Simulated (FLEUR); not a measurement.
# MnAs: parallel and opposed starts

Aim: find out whether MnAs carries moments, and which collinear order costs least.

Method: PBEsol; all-electron FLAPW, Dirac cores, scalar-relativistic bands, in FLEUR MaX-R8.1.

**Measured values to reproduce.**

For MnAs, hexagonal NiAs-type (stoichiometric single crystal from earlier work, 0 K), “Tunable Second-Order Structural Transition in As-Deficient MnAs” (2024, arxiv:2408.07781) quotes earlier work: moment (saturation moment per Mn at 0 K, earlier single crystal) 3.4 ± 0.03 μB [literature value quoted from ref. [15]; 0 K value is necessarily extrapolated].

Most raw output is cut from this account.

The database entry behind the starting cell differs from later determinations by our own check (0.1 to 0.3 % short, probably kX units), so it need not match the best structure at ambient conditions.

### 1. Starting point

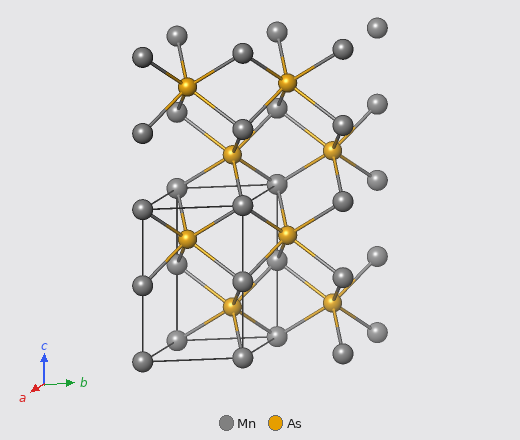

The starting structure, seen slightly off an axis (manganese grey, arsenic orange). 1×2×2 cells are drawn. Bonds to atoms that aren't drawn are left out. Some periodic images of atoms are drawn too.

Structure file:

```cif
data_structure
_symmetry_space_group_name_H-M 'P 1'
_symmetry_Int_Tables_number 1
_cell_length_a 3.7100
_cell_length_b 3.7100
_cell_length_c 5.6910
_cell_angle_alpha 90.000
_cell_angle_beta 90.000
_cell_angle_gamma 120.000
_cell_volume 67.84
loop_
_atom_site_label
_atom_site_type_symbol
_atom_site_fract_x
_atom_site_fract_y
_atom_site_fract_z
_atom_site_occupancy
Mn1 Mn 0.00000 0.00000 0.00000 1
Mn2 Mn 0.00000 0.00000 0.50000 1
As3 As 0.33333 0.66667 0.25000 1
As4 As 0.66667 0.33333 0.75000 1
```

### 2. Order 1, typed as ferro ++

The parallel start comes first: it shows whether parallel moments hold.

inpgen writes inp.xml from crystal.txt; cutoffs, mixing, functional, smearing and local orbitals are then set in the file. The k list default-1 (kpts.xml, not shown) is a Γ-centred 8×8×8 mesh; where the ranks do not divide the number of points, some are split in two of half the weight.

Input file inp.xml:

```
<?xml version="1.0" encoding="UTF-8" standalone="no"?>
<fleurInput fleurInputVersion="0.39">
   <comment>
      MnAs
   </comment>
   <calculationSetup>
      <cutoffs Kmax="3.6" Gmax="10.8" GmaxXC="10.8" numbands="0"/>
      <scfLoop itmax="90" minDistance="0.00002" maxIterBroyd="15" imix="Anderson" alpha="0.05" precondParam="0.0" spinf="2.0" sdNocoIR="T"/>
      <coreElectrons ctail="T" frcor="F" kcrel="1" coretail_lmax="0"/>
      <xcFunctional name="PBEs" relativisticCorrections="F"/>
      <magnetism jspins="2"/>
      <soc l_soc="F" theta="0.0" phi="0.0" spav="F"/>
      <expertModes spex="0" secvar="F"/>
      <geometryOptimization l_f="F" forcealpha="1.0" forcemix="BFGS" epsdisp="0.00001" epsforce="0.00001"/>
      <ldaU l_linMix="F" mixParam="0.05" spinf="1.0"/>
   </calculationSetup>
   <cell>
      <bzIntegration valenceElectrons="60.0" mode="hist" fermiSmearingEnergy="0.00183747">
         <kPointListSelection listName="default-1"/>
         <xi:include xmlns:xi="http://www.w3.org/2001/XInclude" href="kpts.xml"> </xi:include>
      </bzIntegration>
      <xi:include xmlns:xi="http://www.w3.org/2001/XInclude" href="sym.xml"> </xi:include>
      <bulkLattice scale="1.0">
         <bravaisMatrix>
            <row-1>    7.0108839222282047     0.0000000000188973     0.0000000000000000</row-1>
            <row-2>   -3.5054419611141023     6.0716035796279417     0.0000000000000000</row-2>
            <row-3>    0.0000000000000000     0.0000000000000000    10.7544313750985996</row-3>
         </bravaisMatrix>
      </bulkLattice>
   </cell>
   <atomSpecies>
      <species name="Manganese 3.501" element="Mn" atomicNumber="25">
         <mtSphere radius="2.37" gridPoints="783" logIncrement="0.016"/>
         <atomicCutoffs lmax="8" lnonsphr="6"/>
         <electronConfig flipSpins="F">
            <coreConfig>(1s1/2) (2s1/2) (2p1/2) (2p3/2)</coreConfig>
            <valenceConfig>(3s1/2) (3p1/2) (3p3/2) (4s1/2) (3d3/2) (3d5/2)</valenceConfig>
            <stateOccupation state="(3d3/2)" spinUp="1.2505" spinDown="0.7495"/>
            <stateOccupation state="(3d5/2)" spinUp="3.0" spinDown="0.0"/>
         </electronConfig>
         <energyParameters s="4" p="4" d="3" f="4"/>
         <lo type="SCLO" l="0" n="3" eDeriv="0"/>
         <lo type="SCLO" l="1" n="3" eDeriv="0"/>
      </species>
      <species name="Arsenic (As)" element="As" atomicNumber="33">
         <mtSphere radius="2.37" gridPoints="783" logIncrement="0.016"/>
         <atomicCutoffs lmax="8" lnonsphr="6"/>
         <electronConfig flipSpins="F">
            <coreConfig>(1s1/2) (2s1/2) (2p1/2) (2p3/2) (3s1/2) (3p1/2) (3p3/2)</coreConfig>
            <valenceConfig>(4s1/2) (3d3/2) (3d5/2) (4p1/2) (4p3/2)</valenceConfig>
            <stateOccupation state="(4p1/2)" spinUp="0.500000" spinDown="0.500000"/>
            <stateOccupation state="(4p3/2)" spinUp="1.000000" spinDown="1.000000"/>
         </electronConfig>
         <energyParameters s="4" p="4" d="3" f="4"/>
      </species>
   </atomSpecies>
   <atomGroups>
      <atomGroup species="Manganese 3.501">
         <relPos label="                   1">.0000000000 .0000000000 .0000000000</relPos>
         <relPos label="                   2">.0000000000 .0000000000 1.000/2.000</relPos>
         <force calculate="T" relaxXYZ="TTT"/>
      </atomGroup>
      <atomGroup species="Arsenic (As)">
         <relPos label="                   3">1.000/3.000 -1.000/3.000 1.000/4.000</relPos>
         <relPos label="                   4">-1.000/3.000 1.000/3.000 -1.000/4.000</relPos>
         <force calculate="T" relaxXYZ="TTT"/>
      </atomGroup>
   </atomGroups>
   <output dos="F" band="F" slice="F">
      <bandDOS minEnergy="-.5*Htr" maxEnergy="0.5*Htr" sigma="0.015" storeEVData="T"/>
      <plotting iplot="0" polar="F">
         <plot TwoD="T" vec1="  1.0  0.0  0.0" vec2="  0.0  1.0  0.0" vec3="  0.0  0.0  1.0" zero="  0.0  0.0  0.0" file="plot"/>
      </plotting>
      <moessbauerParams electricFieldGradient="F" isomerShift="T" coreHyperfine="T" valenceHyperfine="T"/>
   </output>
</fleurInput>
```

Input file crystal.txt:

```
MnAs
&input film=F cartesian=F /
3.70999999998  0.00000000001  0.00000000000
-1.85499999999  3.21295424802  0.00000000000
0.00000000000  0.00000000000  5.69100000000
1.8897261246
1.0 1.0 1.0

4
25 0.00000000000  0.00000000000  0.00000000000 : 3.501
25 0.00000000000  0.00000000000  0.50000000000 : 3.501
33 0.33333333333  0.66666666667  0.25000000000
33 0.66666666667  0.33333333333  0.75000000000

&kpt div1=8 div2=8 div3=8 gamma=T /
```

The run is started by

```bash
$ OMP_NUM_THREADS=1 inpgen -f crystal.txt > inpgen.log  # inp.xml is then edited as shown
$ OMP_NUM_THREADS=1 mpirun -n 4 fleur_MPI > fleur.log
```

Run time: 32 s. Hardware: 4 MPI ranks of Intel Xeon Platinum 8488C (Sapphire Rapids), shared host; peak memory 0.26 GiB.

Spin moment in the muffin-tin sphere by atom:

| atom | spin moment in the muffin-tin sphere (μB) |
| --- | --- |
| Mn1 | 3.30 |
| Mn2 | 3.30 |
| As3 | -0.14 |
| As4 | -0.14 |

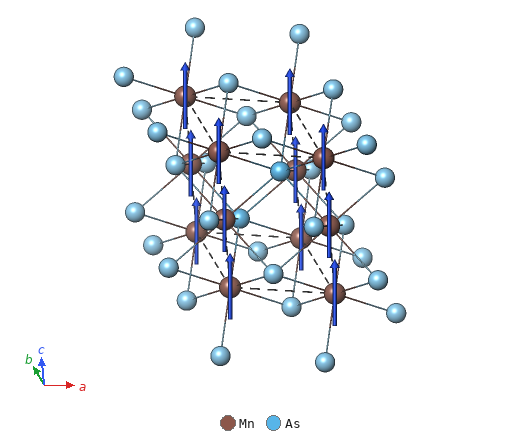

Spin moment in the muffin-tin sphere as arrows, the longest 3.30 μB. Up and down stand for the sign. Arrows give size and sign along the axis of quantisation, drawn up and down the page. Some periodic images of atoms are drawn too.

Read from the output:

```yaml
free_energy: -185965.6521 eV
program_s_band_gap_on_this_mesh_in_a_metal_only_a_level_spacing: 0 eV
magnetization: 6.455 μB
final_state: ferromagnetic, with opposed induced moments
```

After 20 cycles the largest moment stands at 3.30 μB.

### 3. Order 2, typed as antiferro +-

Another pattern of signs weighs the neighbour shells otherwise.

Changes to inp.xml since step 2:

```diff
@@ -44,2 +44,15 @@
       </species>
+      <species name="Manganese -3.501" element="Mn" atomicNumber="25">
+         <mtSphere radius="2.37" gridPoints="783" logIncrement="0.016"/>
+         <atomicCutoffs lmax="8" lnonsphr="6"/>
+         <electronConfig flipSpins="F">
+            <coreConfig>(1s1/2) (2s1/2) (2p1/2) (2p3/2)</coreConfig>
+            <valenceConfig>(3s1/2) (3p1/2) (3p3/2) (4s1/2) (3d3/2) (3d5/2)</valenceConfig>
+            <stateOccupation state="(3d3/2)" spinUp="0.7495" spinDown="1.2505"/>
+            <stateOccupation state="(3d5/2)" spinUp="0.0" spinDown="3.0"/>
+         </electronConfig>
+         <energyParameters s="4" p="4" d="3" f="4"/>
+         <lo type="SCLO" l="0" n="3" eDeriv="0"/>
+         <lo type="SCLO" l="1" n="3" eDeriv="0"/>
+      </species>
       <species name="Arsenic (As)" element="As" atomicNumber="33">
@@ -59,2 +72,5 @@
          <relPos label="                   1">.0000000000 .0000000000 .0000000000</relPos>
+         <force calculate="T" relaxXYZ="TTT"/>
+      </atomGroup>
+      <atomGroup species="Manganese -3.501">
          <relPos label="                   2">.0000000000 .0000000000 1.000/2.000</relPos>
```

Changes to crystal.txt since step 2:

```diff
@@ -10,3 +10,3 @@
 25 0.00000000000  0.00000000000  0.00000000000 : 3.501
-25 0.00000000000  0.00000000000  0.50000000000 : 3.501
+25 0.00000000000  0.00000000000  0.50000000000 : -3.501
 33 0.33333333333  0.66666666667  0.25000000000
```

The job ended after 47 s (4 MPI ranks; peak memory 0.32 GiB; 3.1 min of CPU time).

Spin moment in the muffin-tin sphere by atom:

| atom | spin moment in the muffin-tin sphere (μB) |
| --- | --- |
| Mn1 | 3.15 |
| Mn2 | -3.15 |
| As3 | 0.00 |
| As4 | 0.00 |

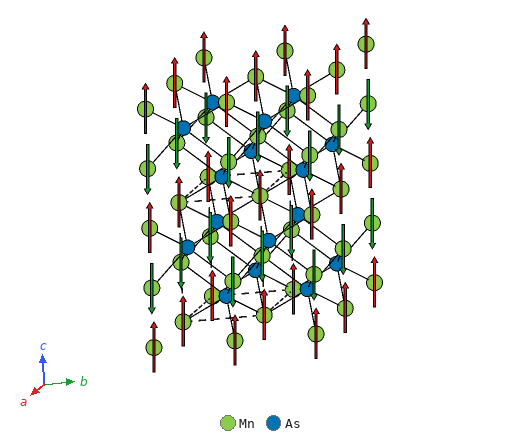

Spin moment in the muffin-tin sphere as arrows, the longest 3.15 μB. Up and down stand for the sign. Arrows give size and sign along the axis of quantisation, drawn up and down the page. The two directions have two colours. Bonds to atoms that aren't drawn are left out. 2×2×2 cells are drawn. Some periodic images of atoms are drawn too.

This step gave:

* free energy: -185965.4262 eV
* program's band gap on this mesh (in a metal only a level spacing): 4.00e-10 eV
* magnetization: 0 μB
* final state: antiferromagnetic

It lies 113 meV a seeded atom over the first start, and its largest moment is 3.15 μB against 3.30 μB.

### 4. Start 3: no spin polarisation

Without spin polarisation no moment can form, so the difference from the other runs is what forming moments gains.

Changes to inp.xml since step 3:

```diff
@@ -10,3 +10,3 @@
       <xcFunctional name="PBEs" relativisticCorrections="F"/>
-      <magnetism jspins="2"/>
+      <magnetism jspins="1"/>
       <soc l_soc="F" theta="0.0" phi="0.0" spav="F"/>
@@ -31,3 +31,3 @@
    <atomSpecies>
-      <species name="Manganese 3.501" element="Mn" atomicNumber="25">
+      <species name="Manganese (Mn)" element="Mn" atomicNumber="25">
          <mtSphere radius="2.37" gridPoints="783" logIncrement="0.016"/>
@@ -37,17 +37,4 @@
             <valenceConfig>(3s1/2) (3p1/2) (3p3/2) (4s1/2) (3d3/2) (3d5/2)</valenceConfig>
-            <stateOccupation state="(3d3/2)" spinUp="1.2505" spinDown="0.7495"/>
-            <stateOccupation state="(3d5/2)" spinUp="3.0" spinDown="0.0"/>
-         </electronConfig>
-         <energyParameters s="4" p="4" d="3" f="4"/>
-         <lo type="SCLO" l="0" n="3" eDeriv="0"/>
-         <lo type="SCLO" l="1" n="3" eDeriv="0"/>
-      </species>
-      <species name="Manganese -3.501" element="Mn" atomicNumber="25">
-         <mtSphere radius="2.37" gridPoints="783" logIncrement="0.016"/>
-         <atomicCutoffs lmax="8" lnonsphr="6"/>
-         <electronConfig flipSpins="F">
-            <coreConfig>(1s1/2) (2s1/2) (2p1/2) (2p3/2)</coreConfig>
-            <valenceConfig>(3s1/2) (3p1/2) (3p3/2) (4s1/2) (3d3/2) (3d5/2)</valenceConfig>
-            <stateOccupation state="(3d3/2)" spinUp="0.7495" spinDown="1.2505"/>
-            <stateOccupation state="(3d5/2)" spinUp="0.0" spinDown="3.0"/>
+            <stateOccupation state="(3d3/2)" spinUp="1.000000" spinDown="1.000000"/>
+            <stateOccupation state="(3d5/2)" spinUp="1.500000" spinDown="1.500000"/>
          </electronConfig>
@@ -70,7 +57,4 @@
    <atomGroups>
-      <atomGroup species="Manganese 3.501">
+      <atomGroup species="Manganese (Mn)">
          <relPos label="                   1">.0000000000 .0000000000 .0000000000</relPos>
-         <force calculate="T" relaxXYZ="TTT"/>
-      </atomGroup>
-      <atomGroup species="Manganese -3.501">
          <relPos label="                   2">.0000000000 .0000000000 1.000/2.000</relPos>
```

Changes to crystal.txt since step 3:

```diff
@@ -9,4 +9,4 @@
 4
-25 0.00000000000  0.00000000000  0.00000000000 : 3.501
-25 0.00000000000  0.00000000000  0.50000000000 : -3.501
+25 0.00000000000  0.00000000000  0.00000000000
+25 0.00000000000  0.00000000000  0.50000000000
 33 0.33333333333  0.66666666667  0.25000000000
```

Run time: 3.1 s. Hardware: 4 MPI ranks; peak memory 0.2 GiB.

The run ended without a usable result.

### 5. Ranking

Free energies are divided by the number of seeded atoms.

Orders:

```csv
start,final state,typed order kept,energy over the lowest (meV a seeded atom),largest sphere moment (μB),net moment (μB a primitive cell),mesh matched,CPU time (s)
ferro ++,"ferromagnetic, with opposed induced moments",yes,0,3.298,6.455,yes,126.4
antiferro +-,antiferromagnetic,yes,113,3.145,0,yes,186.6
```

### 6. Spin–orbit coupling, moments along [001]

Spin–orbit coupling ties the spins to the lattice and lets orbital moments form.

A new self-consistent run of the start ferro ++, with the moments along z.

Changes to inp.xml since step 2:

```diff
@@ -6,3 +6,3 @@
    <calculationSetup>
-      <cutoffs Kmax="3.6" Gmax="10.8" GmaxXC="10.8" numbands="0"/>
+      <cutoffs Kmax="3.6" Gmax="10.8" GmaxXC="10.8" numbands="140"/>
       <scfLoop itmax="90" minDistance="0.00002" maxIterBroyd="15" imix="Anderson" alpha="0.05" precondParam="0.0" spinf="2.0" sdNocoIR="T"/>
@@ -11,3 +11,3 @@
       <magnetism jspins="2"/>
-      <soc l_soc="F" theta="0.0" phi="0.0" spav="F"/>
+      <soc l_soc="T" theta="0.0" phi="0.0" spav="F"/>
       <expertModes spex="0" secvar="F"/>
```

Changes to crystal.txt since step 2:

```diff
@@ -14,2 +14,3 @@
 
+&soc 0.0000000 0.0000000 /
 &kpt div1=8 div2=8 div3=8 gamma=T /
```

The job ended after 2.1 min (4 MPI ranks; peak memory 0.51 GiB).

Spin moment in the muffin-tin sphere by atom:

```
atom  spin moment in the muffin-tin sphere (μB)
 Mn1                                       3.30
 Mn2                                       3.30
 As3                                      -0.14
 As4                                      -0.14
```

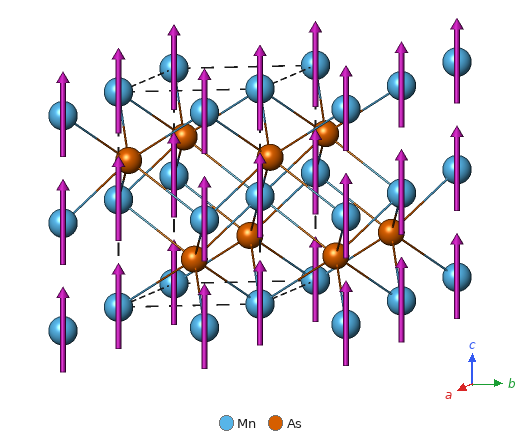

Spin moment in the muffin-tin sphere as arrows, the longest 3.30 μB. Up and down stand for the sign. Arrows give size and sign along the axis of quantisation, drawn up and down the page. Bonds to atoms that aren't drawn are left out. 2×2×1 cells are drawn. Some periodic images of atoms are drawn too.

Numbers from this step:

```
free energy                                                       : -185965.6946 eV
program's band gap on this mesh (in a metal only a level spacing) : 9.02e-4 eV
magnetization                                                     : 6.453 μB
final state                                                       : ferromagnetic, with opposed induced moments
orbital moment along the spin                                     : 0.01595 μB
```

Orbital moment in the sphere, along the spin axis by atom:

```
atom  orbital moment in the sphere, along the spin axis (μB)
 Mn1                                                  0.0159
 Mn2                                                  0.0159
 As3                                                 -0.0021
 As4                                                 -0.0021
```

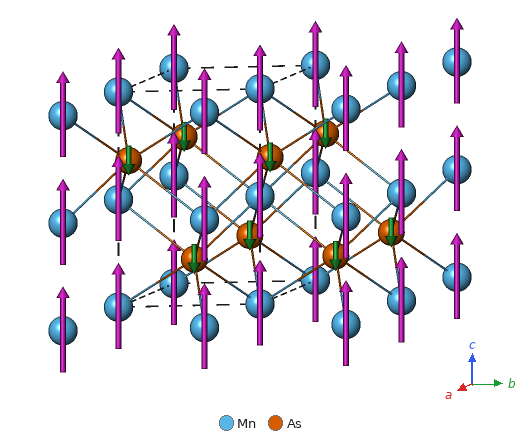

Orbital moment in the sphere, along the spin axis as arrows, the longest 0.0159 μB. Up and down stand for the sign. Arrows give size and sign along the axis of quantisation, drawn up and down the page. Each arrow also spans its atom, so small moments look longer than they are. The two directions have two colours. Bonds to atoms that aren't drawn are left out. 2×2×1 cells are drawn. Some periodic images of atoms are drawn too.

Fields along z, the direction of positive moments; semicore shells count as valence. Hyperfine fields at the nuclei:

```csv
atom,core contact (T),valence contact (T),dipolar (T),orbital (T),sum (T),density at the nucleus (e/bohr³)
Mn1,-69.65,63.53,-3.28,0.421,-8.976,13181
Mn2,-69.65,63.53,-3.28,0.421,-8.976,13181
As3,0.5596,29.56,-0.411,-0.2537,29.46,35736
As4,0.5596,29.56,-0.411,-0.2537,29.46,35736
```

### 7. Outcome

| Item | Value |
| --- | --- |
| lowest state found | ferromagnetic (typed ferro ++) |
| largest site spin moment | 3.30 μB |
| next finished state | antiferromagnetic, 113 meV a seeded atom higher |
| hyperfine field at Mn1, along its moment | -8.98 T |
| orbital moment on the atom of largest spin, along its spin (spin–orbit run) | 0.0159 μB |

In words: The lowest state found is ferromagnetic, reached from the start ferro ++, with moments up to 3.30 μB. The next finished state costs 113 meV a seeded atom. 1 start gave no converged result and is missing from the ranking; a lower order may hide there. At Mn1 the core shells give -69.6 T and the valence and semicore s states 63.5 T along the moment, -1.86 T per μB together; orbital and dipolar parts add -2.9 T. Semilocal functionals tend to give too weak a core polarisation. On the atom of largest spin the orbital moment is almost quenched. Only 3 starts were tried; other patterns of signs, canted and longer-period orders were not. A measured saturation moment is set beside the net spin moment of the cell, divided by the number of magnetic atoms; the orbital part is not in it.

Calculation against experiment:

| quantity | measured | PBEsol |
| --- | --- | --- |
| moment (Mn) (μB) | 3.4 | 3.23 (-5.1 %) |

Measured values from arxiv:2408.07781 (2024).

Verdict: The moment is off by -5.1 %. No cell relaxation is part of this session.

[Logs and program files are shortened in this print: banners, set-up blocks, solver, clock and traceback lines can be left out without a mark of their own.]

[Logs are printed without paths, hosts, clocks, repeated set-up lines and the standing remarks that a program may print on its own settings, such as how far it seeks lower states.]

[Hosts, paths, dates, database ids (printed as entryN), source tags and the programs' standing remarks are cut or masked in the printed files.]

[Where a cell is said to come from a database of computed structures, the database is the Materials Project.]
